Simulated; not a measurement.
# FeNi: which moments are parallel?

FeNi (space group Cmmm, No. 65). Collinear spins, r²SCAN. Red arrows stand for moments up, blue ones for moments down; the arrows' direction in space is only a way to draw them. Other atoms are drawn small. Thin lines mark a cell that repeats in the calculation.

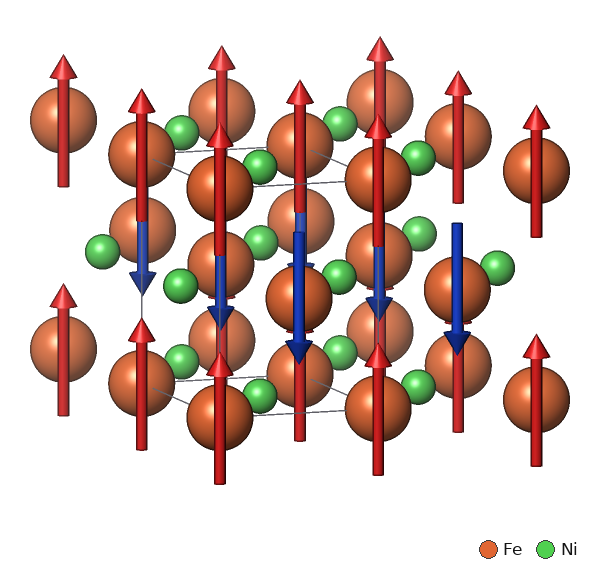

The Fe atoms carry 2.72 μB each, as the program attributes them to the atoms. Weaker moments, up to 0.59 μB on Ni, have no arrow. Counted once each, as many moments point up as down, so the order is antiferromagnetic; the picture shows some atoms more than once. Seen from any one Fe atom, all four Fe at 2.45 Å are antiparallel; both Fe at 2.87 Å are parallel; all four Fe at 3.95 Å are parallel. One run doesn't tell whether another order has a lower energy.

Cost of the run (SCF, r2SCAN, spin-polarised, FeNi, 4 atoms, k-mesh 8×16×10, cutoff 500 eV): 70 s of wall time on 2 threads of Arm Neoverse V1, shared host.
